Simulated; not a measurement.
## Geometry relaxation, with input and output: C

C (P6₃/mmc, 4 atoms in the cell), computed with DFT PBE, scalar-relativistic, plane waves, PAW, no spin polarisation.

The structure was made by a generator, so it may or may not be a known phase. Figures and captions count atoms from 1; the log counts them from 0 in places.

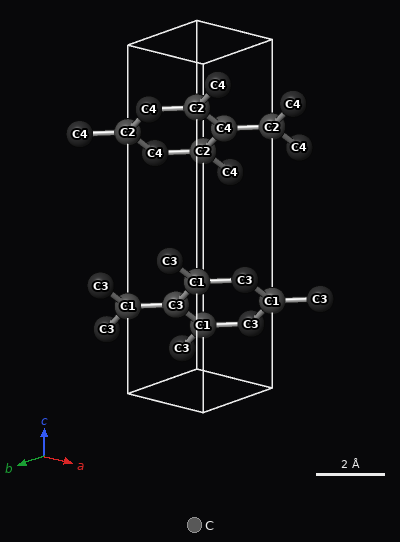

The starting structure (ball-and-stick view of the cell of the calculation, seen at an oblique angle; neighbours outside the cell are drawn fainter; atoms are numbered from 1 in the order of the input). An atom can appear more than once, as a periodic image. Near neighbours in the periodic cell (some may lie outside the picture): C has 3 C at 1.44 Å.

## Input
```yaml
crystal:
  lattice:
    - [2.4910740771, 0.0, 0.0]
    - [-1.2455370385, 2.1573334335, 0.0]
    - [0.0, 0.0, 12.191549217]
  atoms:
    - { symbol: C, position: [0.0, 0.0, 0.25] }
    - { symbol: C, position: [0.0, 0.0, 0.75] }
    - { symbol: C, position: [0.3333333333, 0.6666666667, 0.25] }
    - { symbol: C, position: [0.6666666667, 0.3333333333, 0.75] }
basis:
  ecutwfc: 420
kpoints:
  mp_grid: { grid: [24, 24, 4] }
hamiltonian:
  xc: pbe
scf:
  occupations: { method: gaussian, width: 0.1 }
output:
  forces: true
  stress: true
  eigenvalues: true
relax:
  adjacent_minimum: "off"
  f_tol: 0.01
  max_steps: 30
  cell: { stress_tol: 0.1, fix: [volume] }
```

Machine: 1 thread of Intel Xeon @ 2.70GHz, 189 GiB of memory available, shared host.

Command:
```bash
dft run input.yaml --threads 1 --pin off --max-ram 2560MiB --backend cpu --events-out ev --progress --plain --runs-dir out
```

## Log
```
Engine: dft, x86_64-unknown-linux-gnu
Pseudopotentials: kind: paw
Pseudopotential: C, paw, valence charge 4, recommended cutoff 420 eV (normal), C.paw
Functional definition: PBE
  parameter kappa = 0.804
  parameter beta = 0.06672455060314922
  exchange = pbe_x(kappa = kappa, mu = beta*pi^2/3)
  correlation = pbe_c(beta = beta)
Crystal: 4 atoms, lattice volume = 65.518 Å³
Basis set: ecut = 420 eV, 1211 PW (Γ), exchange–correlation on 36×36×180 points (8 copies of the dense FFT grid, shifted against one another)
Bands: 12, of which v1, the nominal top of the filled ones, is band 8 counted from 1 (7 counted from 0)
Symmetry: 24 space group operations
Space group: P63/mmc (ITA 194), of the structure as read, at distance tolerance 4.0e-5 Å
k-points: 183 of 2304
Non-local potential: C, projectors of the file, l = 0: 2, l = 1: 2, l = 2: 1
PAW form: soft (Blöchl's): semilocal exchange-correlation on the pseudo side does not see the compensation charge
PAW one-centre angular grid: C, 110 points (default); XC on 64 Gauss nodes
Initial density: superposition of atomic densities (neutral atoms: chi_scale 0, normalization atom), corrected by the library's trained network
Initial wavefunctions: pseudopotential atomic-orbital guess
Functional: x = pbe(κ = 0.804, μ = 0.2195149727645171), c = pbe(β = 0.06672455060314922)
SCF iter   1: F=—  HF=-1003.746026 eV  |F-HF|=—  |Δ(HF+E_count)|=         —  Δρ=3.41e-3  dr2=5.95e-3  ethr=1.77e-3  ⟨swp⟩=5.5  Hψ=13376  notcnv=0
preconditioner: auto → LDOS  [metal: Δε(μ)=0.000 eV  Ē_g=14.791 eV  σ=0.100 eV  W_gap=0.00  n_scr=8 (ndim 8)  ℏωp=18.3 eV  f_vac=0.439  D(μ)=0.16/eV (n_scr^D=2)  β→1.0]
SCF iter   2: F=—  HF=-1003.744517 eV  |F-HF|=—  |Δ(HF+E_count)|=   1.51e-3  Δρ=1.01e-3  dr2=9.11e-4  ethr=3.72e-5  ⟨swp⟩=2.0  Hψ=5569  notcnv=0
SCF iter   3: F=—  HF=-1003.744094 eV  |F-HF|=—  |Δ(HF+E_count)|=   4.23e-4  Δρ=1.41e-4  dr2=5.54e-6  ethr=5.69e-6  ⟨swp⟩=2.2  Hψ=3702  notcnv=0
SCF iter   4: F=—  HF=-1003.744100 eV  |F-HF|=—  |Δ(HF+E_count)|=   5.70e-6  Δρ=1.04e-5  dr2=3.38e-8  ethr=3.46e-8  ⟨swp⟩=2.2  Hψ=3705  notcnv=0
iter 5 did not close the SCF: its close was put off for the readings that it lacked (scf_convergence_deferred on its scf_iter line)
SCF iter   5: F=-1003.744100 eV  HF=-1003.744100 eV  |F-HF|=3.76e-9  |Δ(HF+E_count)|=   9.33e-9  Δρ=3.15e-6  dr2=5.39e-9  ethr=2.11e-10  ⟨swp⟩=2.0  Hψ=3603  notcnv=0
SCF iter   6: F=-1003.744100 eV  HF=-1003.744100 eV  |F-HF|=1.06e-10  |Δ(HF+E_count)|=   1.12e-9  Δρ=9.28e-7  dr2=3.16e-10  ethr=3.37e-11  ⟨swp⟩=2.9  Hψ=9135  notcnv=0
SCF 1 converged in 6 iterations: F = -1003.744100 eV  dr2 = 3.16e-10
  greatest PAW one-centre occupation: 0.666 electrons in one spin orbital (limit 2), on the C atom at site 3 (counted from 0), in its partial waves of l = 0
relax step   1: F+E_penalty+E_count = -1003.74409976 eV  Δ(F+E_penalty+E_count) = +0.000e0 eV  max|allowed force component| = 4.256e-16 eV/Å  Δτ_max = 0.0000 Å  P = -4.319 GPa  Ω = 65.518 Å³  fix = [volume]  reactions: volume -4.319 GPa  (6 SCF iters, dr2 threshold 1.00e-7 eV, accepted)
Basis set: ecut = 420 eV, 1235 PW (Γ), exchange–correlation on 36×36×180 points (8 copies of the dense FFT grid, shifted against one another)
Initial density: handed on by an earlier stage of this run
Initial wavefunctions: those handed on with the density
iter 1 solved again at ethr=1.42e-5 eV; its pass at ethr=3.10e-3 eV (dr2=2.27e-3 eV) is discarded
SCF iter   1: F=—  HF=-1003.766718 eV  |F-HF|=—  |Δ(HF+E_count)|=         —  Δρ=2.27e-3  dr2=2.18e-3  ethr=1.42e-5  ⟨swp⟩=2.2  Hψ=18020  notcnv=0
preconditioner: auto → LDOS  [metal: Δε(μ)=0.000 eV  Ē_g=14.849 eV  σ=0.100 eV  W_gap=0.00  n_scr=8 (ndim 8)  ℏωp=18.3 eV  f_vac=0.440  D(μ)=0.16/eV (n_scr^D=2)  β→1.0]
SCF iter   2: F=—  HF=-1003.766287 eV  |F-HF|=—  |Δ(HF+E_count)|=   4.31e-4  Δρ=6.66e-4  dr2=3.19e-4  ethr=1.36e-5  ⟨swp⟩=2.0  Hψ=4011  notcnv=0
SCF iter   3: F=—  HF=-1003.766141 eV  |F-HF|=—  |Δ(HF+E_count)|=   1.46e-4  Δρ=6.06e-5  dr2=1.38e-6  ethr=1.99e-6  ⟨swp⟩=2.1  Hψ=3667  notcnv=0
iter 4 did not close the SCF: its close was put off until two iterations running show no level that it waits for move by more than its bar (scf_convergence_deferred on its scf_iter line)
SCF iter   4: F=-1003.766141 eV  HF=-1003.766141 eV  |F-HF|=2.51e-9  |Δ(HF+E_count)|=   9.45e-8  Δρ=4.39e-6  dr2=6.14e-9  ethr=2.50e-9  ⟨swp⟩=7.6  Hψ=12417  notcnv=0
iter 5 did not close the SCF: its close was put off until two iterations running show no level that it waits for move by more than its bar (scf_convergence_deferred on its scf_iter line)
SCF iter   5: F=-1003.766141 eV  HF=-1003.766141 eV  |F-HF|=8.65e-10  |Δ(HF+E_count)|=   4.40e-9  Δρ=1.44e-6  dr2=1.18e-9  ethr=3.84e-11  ⟨swp⟩=1.1  Hψ=6677  notcnv=0
SCF iter   6: F=-1003.766141 eV  HF=-1003.766141 eV  |F-HF|=1.14e-10  |Δ(HF+E_count)|=  2.43e-10  Δρ=5.36e-7  dr2=1.61e-10  ethr=7.36e-12  ⟨swp⟩=1.2  Hψ=6482  notcnv=0
SCF 2 converged in 6 iterations: F = -1003.766141 eV  dr2 = 1.61e-10
  greatest PAW one-centre occupation: 0.670 electrons in one spin orbital (limit 2), on the C atom at site 1 (counted from 0), in its partial waves of l = 0
relax step   2: F+E_penalty+E_count = -1003.76614066 eV  Δ(F+E_penalty+E_count) = -2.204e-2 eV  max|allowed force component| = 7.401e-16 eV/Å  Δτ_max = 0.0000 Å  P = -1.678 GPa  Ω = 65.518 Å³  energy of the carried Pulay correction = -2.442e-4 eV  fix = [volume]  reactions: volume -1.678 GPa  (6 SCF iters, dr2 threshold 4.00e-7 eV, accepted)
iter 1 solved again at ethr=4.59e-6 eV; its pass at ethr=3.10e-3 eV (dr2=7.35e-4 eV) is discarded
SCF iter   1: F=—  HF=-1003.769711 eV  |F-HF|=—  |Δ(HF+E_count)|=         —  Δρ=1.34e-3  dr2=7.50e-4  ethr=4.59e-6  ⟨swp⟩=2.2  Hψ=18020  notcnv=0
preconditioner: auto → LDOS  [metal: Δε(μ)=0.000 eV  Ē_g=14.894 eV  σ=0.100 eV  W_gap=0.00  n_scr=8 (ndim 8)  ℏωp=18.3 eV  f_vac=0.443  D(μ)=0.16/eV (n_scr^D=2)  β→1.0]
SCF iter   2: F=—  HF=-1003.769564 eV  |F-HF|=—  |Δ(HF+E_count)|=   1.47e-4  Δρ=3.86e-4  dr2=1.06e-4  ethr=4.59e-6  ⟨swp⟩=2.0  Hψ=3664  notcnv=0
SCF iter   3: F=—  HF=-1003.769512 eV  |F-HF|=—  |Δ(HF+E_count)|=   5.19e-5  Δρ=3.52e-5  dr2=4.65e-7  ethr=6.64e-7  ⟨swp⟩=2.1  Hψ=3654  notcnv=0
SCF iter   4: F=-1003.769512 eV  HF=-1003.769512 eV  |F-HF|=6.93e-10  |Δ(HF+E_count)|=   3.35e-8  Δρ=2.63e-6  dr2=2.30e-9  ethr=2.50e-9  ⟨swp⟩=6.4  Hψ=11382  notcnv=0
SCF 3 converged in 4 iterations: F = -1003.769512 eV  dr2 = 2.30e-9
  greatest PAW one-centre occupation: 0.672 electrons in one spin orbital (limit 2), on the C atom at site 3 (counted from 0), in its partial waves of l = 0
relax step   3: F+E_penalty+E_count = -1003.76951193 eV  Δ(F+E_penalty+E_count) = -3.371e-3 eV  max|allowed force component| = 4.163e-16 eV/Å  Δτ_max = 0.0000 Å  P = -0.098 GPa  Ω = 65.518 Å³  energy of the carried Pulay correction = -3.888e-4 eV  fix = [volume]  reactions: volume -0.098 GPa  (4 SCF iters, dr2 threshold 4.00e-7 eV, accepted)
Initial wavefunctions: pseudopotential atomic-orbital guess (no wavefunctions were taken with the density)
iter 1 solved again at ethr=4.16e-8 eV; its pass at ethr=3.10e-3 eV (dr2=6.66e-6 eV) is discarded
SCF iter   1: F=—  HF=-1003.770421 eV  |F-HF|=—  |Δ(HF+E_count)|=         —  Δρ=9.34e-5  dr2=7.11e-7  ethr=4.16e-8  ⟨swp⟩=3.6  Hψ=20902  notcnv=0
preconditioner: auto → LDOS  [metal: Δε(μ)=0.000 eV  Ē_g=14.878 eV  σ=0.100 eV  W_gap=0.00  n_scr=8 (ndim 8)  ℏωp=18.3 eV  f_vac=0.443  D(μ)=0.16/eV (n_scr^D=2)  β→1.0]
SCF iter   2: F=—  HF=-1003.770420 eV  |F-HF|=—  |Δ(HF+E_count)|=   1.38e-6  Δρ=7.19e-6  dr2=2.55e-8  ethr=4.44e-9  ⟨swp⟩=2.1  Hψ=3623  notcnv=0
SCF iter   3: F=—  HF=-1003.770420 eV  |F-HF|=—  |Δ(HF+E_count)|=   6.02e-9  Δρ=2.16e-6  dr2=3.26e-9  ethr=1.60e-10  ⟨swp⟩=2.0  Hψ=3666  notcnv=0
SCF iter   4: F=—  HF=-1003.770420 eV  |F-HF|=—  |Δ(HF+E_count)|=   1.23e-9  Δρ=7.58e-7  dr2=3.59e-10  ethr=2.04e-11  ⟨swp⟩=2.3  Hψ=3428  notcnv=0
SCF iter   5: F=-1003.770420 eV  HF=-1003.770420 eV  |F-HF|=2.96e-12  |Δ(HF+E_count)|=  1.37e-10  Δρ=7.26e-8  dr2=3.57e-12  ethr=1.00e-12  ⟨swp⟩=6.2  Hψ=9949  notcnv=0
SCF 4 converged in 5 iterations: F = -1003.770420 eV  dr2 = 3.57e-12
relax step   4: F+E_penalty+E_count = -1003.77041991 eV  Δ(F+E_penalty+E_count) = -9.080e-4 eV  max|allowed force component| = 6.846e-16 eV/Å  Δτ_max = 0.0000 Å  P = -0.086 GPa  Ω = 65.518 Å³  fix = [volume]  reactions: volume -0.086 GPa  stress off target by 7.06e-2 GPa on what of the cell is left free  SCF on the basis re-selected at this cell (its energy is not comparable with the rows above)  (5 SCF iters)
```

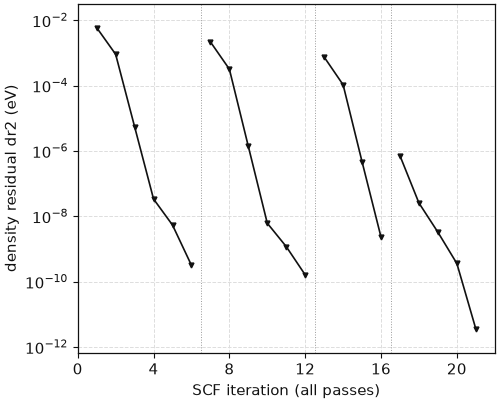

Convergence of the self-consistent field: density residual dr2 against the SCF iteration. The dotted lines part the SCF passes of the relaxation: geometry steps, rejected trials and re-solves on a re-selected basis. The passes take 6, 6, 4 and 5 iterations.

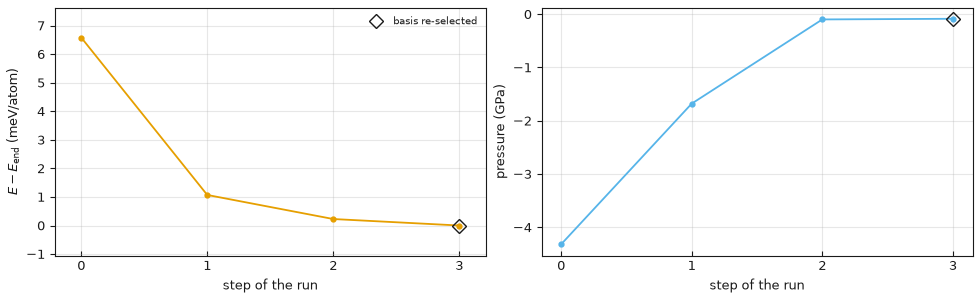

Progress of the relaxation, step by step (the first geometry is step 0 here and step 1 in the log).

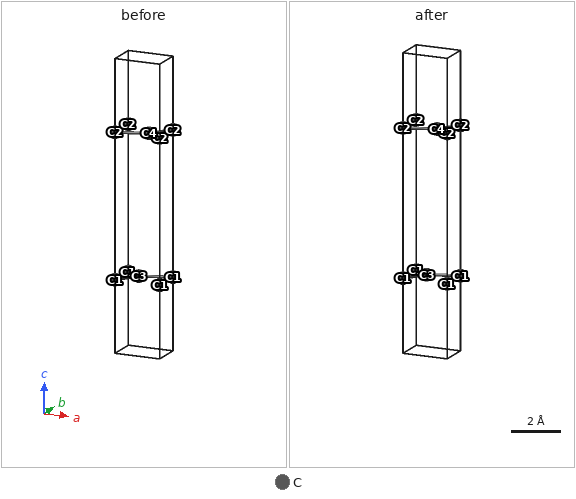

Before (left) and after (right) the relaxation, at one scale (ball-and-stick view of the cell of the calculation, seen slightly off an axis). No atom moves by more than 0.005 Å relative to the cell. The drawn cell changes at constant volume: a = b 2.491 → 2.467 Å (−1.0 %), c 12.192 → 12.431 Å (+2.0 %). Among the contacts that change: C1–C3 1.438 → 1.424 Å. The space group stays P6_3/mmc (No. 194). After 2 geometry steps the energy has fallen by 6.4 meV per atom. All forces vanish by symmetry, so only the cell relaxes. The pressure goes from −4.32 to −0.09 GPa. A last SCF at the same geometry on a re-selected plane-wave basis shifts the energy by −0.2 meV per atom. (Atoms are counted from 1 in the order of the input.)

```
basis re-selected at this cell: Δ(F+E_penalty+E_count) = -9.080e-4 eV, ΔP = +0.012 GPa vs the last step (what re-selecting the basis moved, of the pressure what is left beyond the Pulay correction that the steps carried, after the strain that the cell walked since its last selection, with what the two solves' SCF thresholds leave and, on support functions, any second-order correction that the steps lacked; it is no measure of the basis error at this ecutwfc). This SCF's stress stands 7.06e-2 GPa from its target on what of the cell is left free (relax.cell.stress_tol is 1.00e-1 GPa) and its largest allowed force component is 6.85e-16 eV/Å (relax.f_tol is 1.00e-2 eV/Å): within both
SCF converged after 5 iterations
Free energy (F): -1003.770420 eV
Harris-Foulkes:  -1003.770420 eV  (|F-HF|=2.96e-12)
Internal energy: -1003.769637 eV  (E = F + TS)
E sigma→0 (E₀):  -1003.770028 eV
Entropy (-TS):   -0.000783 eV (-0.196 meV/atom)
Fermi energy:    1.823401 eV
--- Per-component energies (eV) ---
  E_band       = -117.161867
  E_kinetic    = 363.134869
  E_local      = -1575.104515  (includes V_loc(G=0)·N_el)
  E_nonlocal   = 109.120675
  E_hartree    = 625.154241
  E_xc         = -191.809355
  E_vxc        = -237.440543  (∫ρ·V_xc dr)
  E_paw        = -397.348464  (= ΣΔE_a)
  E_vpaw       = -27.180795  (= ΣTr[D̂ρ^β])
  E_aug_tail   = 0.000028  (compensation charges beyond the density's cutoff)
  E_ewald      = 63.082885
  E_smearing   = -0.000783  (= −TS)
  E_closure    = 0.000000  (closes the sum)
  Σ components = -1003.770420   (vs F -1003.770420, Δ=0.00e0)
--- Forces (eV/Å), atoms counted from 1 ---
  atom   1  C     -0.00000000    -0.00000000     0.00000000
  atom   2  C      0.00000000     0.00000000     0.00000000
  atom   3  C     -0.00000000     0.00000000     0.00000000
  atom   4  C      0.00000000    -0.00000000     0.00000000
  max |Σ_I F_I| component: 2.22e-16 eV/Å
--- Stress (GPa, compression-positive) ---
       -0.120969       0.000000       0.000000
        0.000000      -0.120969       0.000000
        0.000000       0.000000      -0.015023
  P = ⅓ Tr σ = -0.0857 GPa (-0.857 kbar)
--- Band table (eV; the first three rows and the last of 183) ---
  k-point 0: bands = ["-17.6906", "-17.6903", "-5.8003", "-5.7800", "-1.2256", "-1.2256", "-1.2252", "-1.2252", "4.5187", "5.7613", "6.9655", "9.9036"]
  k-point 1: bands = ["-17.6906", "-17.6904", "-5.7975", "-5.7828", "-1.2257", "-1.2257", "-1.2257", "-1.2257", "4.6278", "5.4168", "7.4720", "9.3863"]
  k-point 2: bands = ["-17.6905", "-17.6905", "-5.7901", "-5.7901", "-1.2257", "-1.2257", "-1.2257", "-1.2257", "4.9441", "4.9441", "8.4104", "8.4104"]
  k-point 182: bands = ["-10.7794", "-10.7794", "-10.7794", "-10.7794", "-8.7377", "-8.7377", "1.8233", "1.8233", "1.8233", "1.8233", "12.4138", "12.4138"]
--- Relaxed structure (3 steps of the walk, 3 accepted, 1 SCFs on fresh bases) ---
  F+E_penalty+E_count = -1003.77041991 eV   max|allowed force component| = 6.846e-16 eV/Å   (the final SCF, on the basis selected at the relaxed cell)
  cell:  # Å, volume = 65.5183 Å³
    - [2.466933971269264, -2.8587767606228488e-11, 0.0]
    - [-1.2334669856098743, 2.1364274885923065, 0.0]
    - [0.0, 0.0, 12.431316676994522]
  atoms:
    - { symbol: C, position: [-4.064163544605549e-33, -1.1427025097480234e-32, 0.24999999999999994] }
    - { symbol: C, position: [-5.831930479580006e-33, 1.1427025097347814e-32, 0.7499999999999998] }
    - { symbol: C, position: [0.3333333333333333, 0.6666666666666666, 0.24999999999999994] }
    - { symbol: C, position: [0.6666666666666666, 0.33333333333333326, 0.7499999999999998] }
```

## Trajectory as extended XYZ (Å, eV, eV/Å), 4 frames, from step=1 to step=4
```
4
Lattice="2.4911 0.0000 0.0000 -1.2455 2.1573 0.0000 0.0000 0.0000 12.1915" Properties=species:S:1:pos:R:3:forces:R:3 step=1 energy=-1003.74410 pressure_GPa=-4.32
C     0.0000    0.0000    3.0479    0.0000   0.0000   0.0000
C     0.0000    0.0000    9.1437    0.0000   0.0000   0.0000
C     0.0000    1.4382    3.0479    0.0000   0.0000   0.0000
C     1.2455    0.7191    9.1437    0.0000   0.0000   0.0000
4
Lattice="2.4758 0.0000 0.0000 -1.2379 2.1441 0.0000 0.0000 0.0000 12.3422" Properties=species:S:1:pos:R:3:forces:R:3 step=2 energy=-1003.76614 pressure_GPa=-1.68
C     0.0000    0.0000    3.0855    0.0000   0.0000   0.0000
C     0.0000    0.0000    9.2566    0.0000   0.0000   0.0000
C     0.0000    1.4294    3.0855    0.0000   0.0000   0.0000
C     1.2379    0.7147    9.2566    0.0000   0.0000   0.0000
4
Lattice="2.4669 0.0000 0.0000 -1.2335 2.1364 0.0000 0.0000 0.0000 12.4313" Properties=species:S:1:pos:R:3:forces:R:3 step=3 energy=-1003.76951 pressure_GPa=-0.10
C     0.0000    0.0000    3.1078    0.0000   0.0000   0.0000
C     0.0000    0.0000    9.3235    0.0000   0.0000   0.0000
C     0.0000    1.4243    3.1078    0.0000   0.0000   0.0000
C     1.2335    0.7121    9.3235    0.0000   0.0000   0.0000
4
Lattice="2.4669 0.0000 0.0000 -1.2335 2.1364 0.0000 0.0000 0.0000 12.4313" Properties=species:S:1:pos:R:3:forces:R:3 step=4 energy=-1003.77042 pressure_GPa=-0.09
C     0.0000    0.0000    3.1078    0.0000   0.0000   0.0000
C     0.0000    0.0000    9.3235    0.0000   0.0000   0.0000
C     0.0000    1.4243    3.1078    0.0000   0.0000   0.0000
C     1.2335    0.7121    9.3235    0.0000   0.0000   0.0000
```

## Summary

| quantity | value |
| --- | --- |
| outcome | converged |
| space group (tolerance 0.01 Å) | P6₃/mmc (194) |
| electrons treated | 16 |
| free energy | −1003.7704 eV |
| Fermi energy | 1.823 eV |
| gap on the k-point mesh | none (metallic) |
| pressure | −0.09 GPa |
| final volume | 65.52 Å³ |
| largest force (length of the vector) at the end | under 0.001 eV/Å |
| final cell | a = 2.467 Å, b = 2.467 Å, c = 12.431 Å, α = 90.00°, β = 90.00°, γ = 120.00° |
| wall time | 26 s |
| peak memory | 0.46 GiB |
